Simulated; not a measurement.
# Polarisability and absorbance of two-dimensional TeWS (model structure), part 2 of 2

A sheet has no bulk dielectric constant, so the results for TeWS (model structure) are given per area. The structure is a model built here, which may or may not match a known phase.

DFT, PBE, plane-wave PAW, default files, scalar-relativistic, independent-particle optical response without local fields.

So far: The structure; Relaxation.

**3. Ground state and bands**

The self-consistent density comes first; it also tells whether there is a gap, which decides the occupations and the need for a Drude term.

This step: DFT, PBE, plane-wave PAW, default files, scalar-relativistic, ground state.

File input.yaml:

```yaml
crystal:
  lattice:
    - [3.3664960631, 2.9e-09, 0.0]
    - [-1.683248034, 2.9154711109, 0.0]
    - [0.0, 0.0, 30.5169985677]
  atoms:
    - { symbol: W, position: [0.0, 0.0, 0.3092705358] }
    - { symbol: Te, position: [0.3333333333, 0.6666666667, 0.3719017568] }
    - { symbol: S, position: [0.3333333333, 0.6666666667, 0.2607971367] }
  periodic: [true, true, false]
kpoints:
  mp_grid: { grid: [9, 9, 1] }
  band_path:
    path:
      - [0.0, 0.0, 0.0]
      - [0.5, 0.0, 0.0]
      - [0.33333333, 0.33333333, 0.0]
      - [0.0, 0.0, 0.0]
    npoints: 20
scf:
  occupations: { method: fermi_dirac, width: 0.05 }
  n_extra_bands: 7
hamiltonian:
  xc: pbe
  pseudopotentials: { kind: paw }
output:
  forces: true
  stress: true
  populations: true
  write_bands: true
```

Started as:

```bash
dft run input.yaml --threads 4 --pin off --max-ram 8192MiB --backend cpu --events-out ev --progress --plain --runs-dir out
```

Numbers of over 12 decimals in the logs are rounded to 6 here.

What it wrote:

```text
[...]
Crystal: 3 atoms, lattice volume = 299.522 Å³
Basis set: ecut = 420 eV, 5897 PW (Γ), exchange–correlation on 48×48×432 points (8 copies of the dense FFT grid, shifted against one another)
Bands: 25, of which v1, the nominal top of the filled ones, is band 18 counted from 1 (17 counted from 0)
Symmetry: 6 space group operations
[...]
k-points: 12 of 81 (time reversal used)
[...]
SCF iter   1: F=—  HF=-18267.951751 eV  |F-HF|=—  |Δ(HF+E_count)|=         —  Δρ=2.42e-3  dr2=1.54e-2  ethr=1.77e-3  ⟨swp⟩=16.8  Hψ=2736  notcnv=0  defer=1
[...]
SCF iter   9: F=-18267.959157 eV  HF=-18267.959157 eV  |F-HF|=3.81e-9  |Δ(HF+E_count)|=   3.44e-7  Δρ=1.41e-6  dr2=2.05e-8  ethr=1.85e-10  ⟨swp⟩=11.0  Hψ=1466  notcnv=0
SCF 1 converged in 9 iterations: F = -18267.959157 eV  dr2 = 2.05e-8
[...]
NSCF: frozen V_eff on 61 k-points
SCF converged after 9 iterations
an eigenvalue changed by more than its tolerance at an iteration that met the thresholds in force, so the SCF went on 1 time: the last check found none over its tolerance
Free energy (F): -18267.959157 eV
[...]
Internal energy: -18267.959156 eV  (E = F + TS)
E sigma→0 (E₀):  -18267.959157 eV
Entropy (-TS):   -0.000000 eV (-0.000 meV/atom)
Fermi energy:    -4.390592 eV
[...]
--- Forces (eV/Å), atoms counted from 1 ---
  atom   1  W      0.00000000     0.00000000     0.01277981
  atom   2  Te    -0.00000000     0.00000000     0.00448233
  atom   3  S      0.00000000     0.00000000    -0.01727166
  max |Σ_I F_I| component: 9.52e-6 eV/Å
--- 2D stress c σ (N/m, compression-positive) ---
        0.034764       0.000000       0.000000
        0.000000       0.034764       0.000000
        0.000000       0.000000       0.000000
  P = ½ c Tr σ = 0.0348 N/m
--- Band table (eV; the first three rows and the last of 12) ---
  k-point 0: bands = [... 14 lower, -7.7086, -5.9759, -5.9759, -4.9805, -2.3780, -2.3780, -1.4367, -1.4266, ... 3 higher]
  k-point 1: bands = [... 14 lower, -7.5765, -6.3150, -6.1326, -5.0849, -2.5787, -2.3127, -2.2938, -1.5642, ... 3 higher]
  k-point 2: bands = [... 14 lower, -7.8571, -6.9139, -6.2501, -5.5904, -3.3905, -2.6126, -2.2478, -1.3301, ... 3 higher]
  k-point 11: bands = [... 14 lower, -8.7026, -8.4728, -7.2112, -5.3148, -3.7710, -2.6023, -1.7589, -0.3423, ... 3 higher]
  the weakly bound empty levels are not read free of the cell's end (no_gap_told)
--- Löwdin populations: 3 sites ---
  site symbol       q [e]
     0      W     13.6831
     1     Te     15.9280
     2      S      6.1401
  spilling = 0.006912 (of n_electrons = 36.000000)
```

Wall time 11 s (4 threads of AMD EPYC 7R43, shared host); peak memory 0.79 GiB.

Numbers from this step:

```
free energy                  : -18267.9592 eV
Fermi energy                 : -4.391 eV
gap by band count            : 1.210 eV
electrons                    : 36
symmetry operations          : 6
gap on the path              : 1.210 eV
least direct gap on the path : 1.544 eV
```

There is a gap, 1.21 eV on the path, so no carriers' term is needed. The cell is left with forces up to 0.02 eV/Å after its relaxation.

The electronic bands at the labelled points (eV, zero at the Fermi level; v1 is the highest filled band, c1 the lowest empty one):

```
point     v4     v3     v2     v1    c1    c2    c3    c4
    Γ  -3.32  -1.58  -1.58  -0.59  2.01  2.01  2.95  2.96
    M  -3.87  -2.81  -1.57  -1.43  1.46  1.48  2.42  3.48
    K  -4.31  -4.08  -2.82  -0.92  0.62  1.79  2.63  4.05
    Γ  -3.32  -1.58  -1.58  -0.59  2.01  2.01  2.95  2.96
```

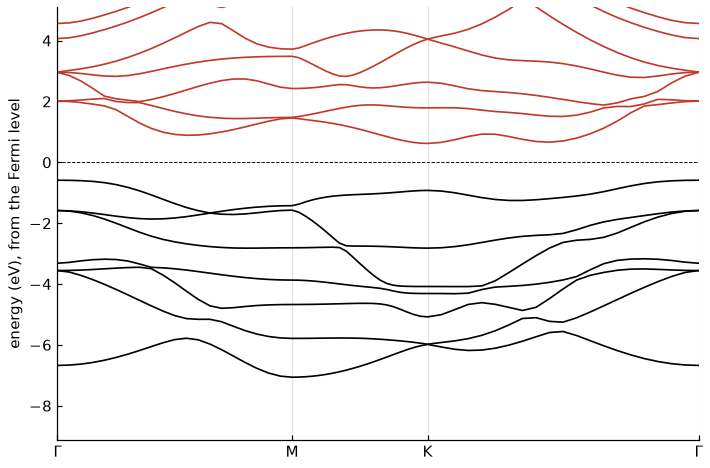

Electronic bands along the path; lines of filled and empty bands in two colours.

**4. Spectrum**

The spectrum is a sum over vertical transitions between filled and empty bands at the fixed density, so many empty bands are needed.

This step: DFT, PBE, plane-wave PAW, default files, scalar-relativistic, independent-particle optical response without local fields.

input.yaml, the sections that differ from step 3:

```yaml
kpoints:
  mp_grid: { grid: [9, 9, 1] }
scf:
  occupations: { method: fixed }
output:
  optics:
    e_range: [0, 12]
    de: 0.05
    sigma: 0.1
    nscf_kmesh: { grid: [18, 18, 1] }
    bands: { spectra_wanted_up_to: 12 }
# crystal, hamiltonian: as in step 3
```

What it wrote:

```text
[...]
Crystal: 3 atoms, lattice volume = 299.522 Å³
Basis set: ecut = 420 eV, 5897 PW (Γ)
Bands: 22, of which v1, the nominal top of the filled ones, is band 18 counted from 1 (17 counted from 0)
Symmetry: 6 space group operations
[...]
k-points: 12 of 81 (time reversal used)
[...]
SCF iter   1: F=—  HF=-18267.952469 eV  |F-HF|=—  |Δ(HF+E_count)|=         —  Δρ=2.42e-3  dr2=1.49e-2  ethr=1.77e-3  ⟨swp⟩=7.4  Hψ=1491  notcnv=0  defer=22
[...]
SCF iter  13: F=-18267.959185 eV  HF=-18267.959185 eV  |F-HF|=3.64e-11  |Δ(HF+E_count)|=  3.64e-12  Δρ=2.05e-8  dr2=3.29e-12  ethr=1.00e-12  ⟨swp⟩=13.3  Hψ=1683  notcnv=0
SCF 1 converged in 13 iterations: F = -18267.959185 eV  dr2 = 3.29e-12
[...]
output.optics: what the bands over the 58 summed would add to eps1, eps2 and the energy-loss function is held between a lower and an upper bound (8 Lanczos steps). eps1, eps2 and their loss function (loss_summed_bands) are given on every row as the summed bands alone make them. Along an axis, on a row where the two bounds hold the loss function to about 1 % of the greater of itself and 0.5 % of |1/eps|, its cell (loss_completed) is given, with the completed eps1 and eps2 that it is formed of (a cell that is left empty reads nan in the table and null in the record). The two bounds hold it so along every axis on all 241 rows up to 12.000 eV. [rest of the remark cut]
SCF converged after 13 iterations
Free energy (F): -18267.959185 eV
[...]
Internal energy: -18267.959185 eV  (E = F + TS)
E sigma→0 (E₀):  -18267.959185 eV
Fermi energy:    -4.980396 eV
[...]
--- Band table (eV; the first three rows and the last of 12) ---
  k-point 0: bands = [... 14 lower, -7.7085, -5.9758, -5.9758, -4.9804, -2.3780 (-2.3779°), -2.3780 (-2.3779°), -1.4359, -1.4265]
  k-point 1: bands = [... 14 lower, -7.5764, -6.3149, -6.1325, -5.0848, -2.5786, -2.3125 (-2.3125°), -2.2938, -1.5641]
  k-point 2: bands = [... 14 lower, -7.8570, -6.9138, -6.2500, -5.5903, -3.3904, -2.6125, -2.2477, -1.3300]
  k-point 11: bands = [... 14 lower, -8.7025, -8.4727, -7.2111, -5.3148, -3.7709, -2.6022, -1.7588, -0.3422]
  ° read free of the cell's end (the report's vacuum.weakly_bound_levels)
```

The job ended after 74 s (4 threads; peak memory 1.4 GiB; 4.8 min of CPU time).

Read-outs, printed or worked out from the files:

| Quantity | Value |
| --- | --- |
| static polarisability along x | 8.669 Å |
| onset (0.5 % absorbance, or the direct gap if higher) | 1.544 eV |
| strongest absorbance peak | 3.616 eV |
| peak absorbance | 28.55 % |
| least direct gap on the mesh | 1.544 eV |
| bands summed | 58 |
| spectra valid up to | 16.65 eV |
| program's estimate of the k-sum error in Im epsilon | 0.08 % |
| electrons in the f-sum | 23.36 |

The absorbance of the free sheet, E ∥ x or y has structure finer than the step of the table below, so its rows give means over 0.5 eV, whole bins alone (the curve runs from 0 to 12 eV). Peaks (eV: height): 2.15: 14.4, 2.85: 22.9, 3.60: 28.5, 4.55: 20.0, 5.85: 17.4, 9.00: 14.1.

Table of absorbance of the free sheet, E ∥ x or y by photon energy; means over each step:

```
photon energy (eV)  absorbance of the free sheet, E ∥ x or y (%)
               1.0                                             0
               1.5                                          2.15
               2.0                                          10.7
               2.5                                          9.71
               3.0                                          18.6
               3.5                                          23.2
               4.0                                          16.1
               4.5                                          16.2
               5.0                                          14.0
               5.5                                          15.8
               6.0                                          15.0
               6.5                                          13.9
               7.0                                          10.5
               7.5                                          11.0
               8.0                                          10.2
               8.5                                          11.6
               9.0                                          12.9
               9.5                                          12.2
              10.0                                          11.4
              10.5                                          11.2
              11.0                                          9.80
              11.5                                          9.73
```

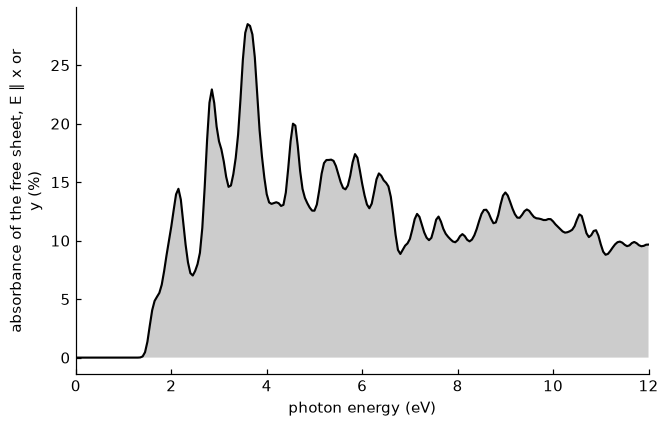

Absorbance of the free sheet, E ∥ x or y, plotted against photon energy.

The Im polarisability per area, E ∥ x or y has structure finer than the step of the table below, so its rows give means over 1 eV, whole bins alone (the curve runs from 0 to 12 eV). Peaks (eV: height): 2.1: 12.4, 2.9: 16.8, 3.6: 18.2, 4.5: 8.77.

The Im polarisability per area, E ∥ x or y by photon energy; means over each step:

```
photon energy (eV)  Im polarisability per area, E ∥ x or y (Å)
                 1                                      0.0680
                 2                                        7.24
                 3                                        10.9
                 4                                        9.74
                 5                                        5.97
                 6                                        4.69
                 7                                        2.82
                 8                                        2.36
                 9                                        2.53
                10                                        2.05
                11                                        1.64
```

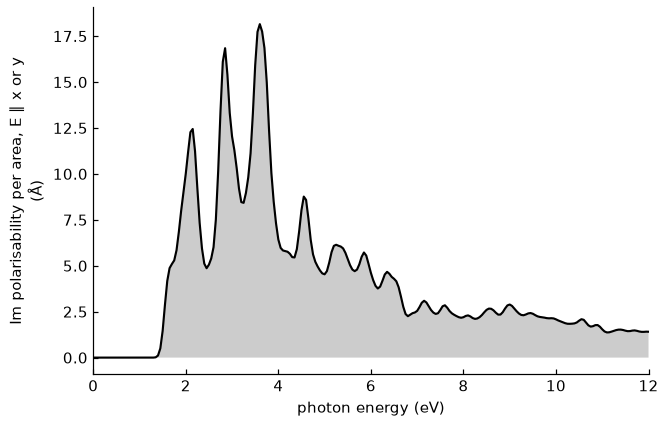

Im polarisability per area, E ∥ x or y, plotted against photon energy.

The Re polarisability per area, E ∥ x or y by photon energy:

```
photon energy (eV)  Re polarisability per area, E ∥ x or y (Å)
                 0                                        8.67
                 1                                        9.99
                 2                                        13.1
                 3                                        3.25
                 4                                       -3.82
                 5                                      -0.756
                 6                                       -2.58
                 7                                       -1.31
                 8                                       -1.11
                 9                                       -1.11
                10                                       -1.50
                11                                       -1.68
                12                                       -1.52
```

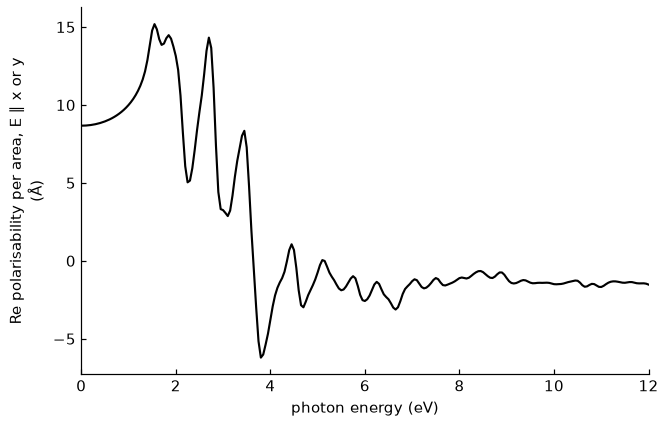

Re polarisability per area, E ∥ x or y, plotted against photon energy.

**5. Static response with local fields**

A static field by perturbation theory: the induced potential is included, and the Born charges come with it.

This step: DFT, PBE, plane-wave PAW, default files, scalar-relativistic, static field response by perturbation theory with local fields.

input.yaml, as its differences from that of step 4:

```diff
@@ -17,8 +17,2 @@
   pseudopotentials: { kind: paw }
-output:
-  optics:
-    e_range: [0, 12]
-    de: 0.05
-    sigma: 0.1
-    nscf_kmesh: { grid: [18, 18, 1] }
-    bands: { spectra_wanted_up_to: 12 }
+dielectric: {}
```

What it wrote:

```text
[...]
Crystal: 3 atoms, lattice volume = 299.522 Å³
Basis set: ecut = 420 eV, 5897 PW (Γ), exchange–correlation on 48×48×432 points (8 copies of the dense FFT grid, shifted against one another)
Bands: 22, of which v1, the nominal top of the filled ones, is band 18 counted from 1 (17 counted from 0)
Symmetry: 6 space group operations
k-points: 25 of 81 (irreducible under 2 space group operations, time reversal used)
[...]
SCF iter   1: F=—  HF=-18267.952409 eV  |F-HF|=—  |Δ(HF+E_count)|=         —  Δρ=2.42e-3  dr2=1.49e-2  ethr=1.77e-3  ⟨swp⟩=7.4  Hψ=3138  notcnv=0  defer=47
[...]
SCF iter  12: F=-18267.959157 eV  HF=-18267.959157 eV  |F-HF|=4.37e-11  |Δ(HF+E_count)|=  1.24e-10  Δρ=5.23e-8  dr2=9.08e-11  ethr=1.00e-12  ⟨swp⟩=13.0  Hψ=3044  notcnv=0
SCF 1 converged in 12 iterations: F = -18267.959157 eV  dr2 = 9.08e-11
[...]
DFPT response loops at Γ: preconditioner auto → none (the input reference at scf.mixing.eps_inf says where Resta's filter doesn't serve); β = 0.50; Broyden in place of MSR1
── the response to a field inside a basis, on 12×12×1 k-points: an SCF that follows is theirs, and a resumed run solves both again ──
Bands: 19, of which v1, the nominal top of the filled ones, is band 18 counted from 1 (17 counted from 0)
k-points: 42
[...]
Eigensolver: Dense (42 Hₖ)
SCF iter   1: F=—  HF=-18267.950119 eV  |F-HF|=—  |Δ(HF+E_count)|=         —  Δρ=7.45e-5  dr2=3.78e-6  ethr=1.00e-1
[...]
SCF iter   4: F=-18267.950124 eV  HF=-18267.950125 eV  |F-HF|=4.95e-8  |Δ(HF+E_count)|=   2.60e-7  Δρ=2.24e-6  dr2=6.17e-8  ethr=2.94e-9
SCF 1 converged in 4 iterations: F = -18267.950124 eV  dr2 = 6.17e-8
[...]
SCF converged after 12 iterations
Free energy (F): -18267.959157 eV
[...]
Internal energy: -18267.959157 eV  (E = F + TS)
E sigma→0 (E₀):  -18267.959157 eV
Fermi energy:    -4.980513 eV
[...]
--- Band table (eV; the first three rows and the last of 25) ---
  k-point 0: bands = [... 14 lower, -7.7086, -5.9759, -5.9759, -4.9805, -2.3781 (-2.3780°), -2.3781 (-2.3780°), -1.4374, -1.4266]
  k-point 1: bands = [... 14 lower, -7.5765, -6.3150, -6.1326, -5.0849, -2.5787, -2.3127 (-2.3127°), -2.2939, -1.5642]
  k-point 2: bands = [... 14 lower, -7.8571, -6.9139, -6.2501, -5.5904, -3.3905, -2.6126, -2.2478, -1.3302]
  k-point 24: bands = [... 14 lower, -8.4493, -7.8282, -6.8401, -5.6485, -3.6062, -2.7754, -2.1241, -1.0445]
  ° read free of the cell's end (the report's vacuum.weakly_bound_levels)
--- Dielectric response (ions clamped): 3 representative field directions + reference, inside a basis on a mesh of 144 k-points (Σ response iterations 21) ---
  ε∞ (high-frequency dielectric tensor):
        4.417963    -0.000000     0.000000
       -0.000000     4.417963     0.000000
        0.000000     0.000000     1.186749
  α∞ (the layer's polarisability for a field applied outside it; Å, Gaussian; ε∞ is over the cell's 30.517 Å):
        8.300406    -0.000000     0.000000
       -0.000000     8.300406     0.000000
        0.000000     0.000000     0.453513
  Born effective charges Z* (e; rows j = field, columns β = displacement):
    site 0:
        -1.61179    0.00000   -0.00000
         0.00000   -1.61179   -0.00000
        -0.00000   -0.00000   -0.06764
    site 1:
         1.52094   -0.00000    0.00000
        -0.00000    1.52094    0.00000
         0.00000    0.00000    0.05316
    site 2:
         0.09086   -0.00000    0.00000
        -0.00000    0.09086    0.00000
         0.00000    0.00000    0.01449
  Z* charge neutrality: 9.007e-4 e pre-enforcement
  solved inside a basis spanned on kpoints, on 12×12×1 k-points transformed towards the longest dipole: ε∞ is read to err by 1.3e-2, Z* by 1.7e-2 e (field_mesh: kpoints solves on kpoints); Z* is corrected for what the basis lacks
```

It took 60 s on 4 threads; peak memory 1.4 GiB.

Numbers from this step:

```
static polarisability along x : 8.300 Å
```

Polarisability per area with local fields (Å):

```
8.30 0.00 0.00
0.00 8.30 0.00
0.00 0.00 0.45
```

Diagonal elements. Born, by row:

```
atom  Z*xx (e)  Z*yy (e)  Z*zz (e)
  W1    -1.612    -1.612    -0.068
 Te2     1.521     1.521     0.053
  S3     0.091     0.091     0.014
```

The principal values of the polarisability per area with local fields are 0.45, 8.30 and 8.30 Å.

**6. What came out**

- gap on the path: 1.21 eV
- least direct gap on the path: 1.54 eV
- static polarisability along x: 8.67 Å
- onset (0.5 % absorbance, or the direct gap if higher): 1.54 eV
- strongest absorbance peak: 3.62 eV
- peak absorbance: 28.6 %
- static polarisability along x (static response with local fields): 8.30 Å

At this level (PBE, independent particles) the TeWS sheet has a static in-plane polarisability of 8.67 Å (8.30 Å with local fields) and absorbs 11.6 % of green light at normal incidence. The gap is indirect (1.21 eV), so absorption without phonons can begin only at the direct gap of 1.54 eV. Lines 0.1 eV wide carry a tail of absorption under the direct gap, past the threshold already at 1.45 eV. In the base run the highest peak of the absorbance is 28.6 % of normally incident light, at 3.62 eV (E ∥ x, up to 12 eV). With local fields and the functional's kernel the static response is 8.30 against 8.67 for independent particles (-4 %). In the base spectrum excitons and phonon-assisted transitions are missing, and so are local fields; PBE gaps are as a rule too small, which pulls the onset down and the polarisability up. In the base run ε includes the program's bounded estimate of what the bands above those summed add. Spin-orbit coupling is left out although heavy atoms are present. In the base run the cell is 30.5 Å high, and the in-plane polarisability is (ε − 1) times that height over 4π; a run in another cell uses its own height.

[Logs are printed without paths, hosts, clocks, repeated set-up lines and the standing remarks that a program may print on its own settings, such as how far it seeks lower states.]

[Hosts, paths, dates, database ids (printed as entryN), source tags and the programs' standing remarks are cut or masked in the printed files.]
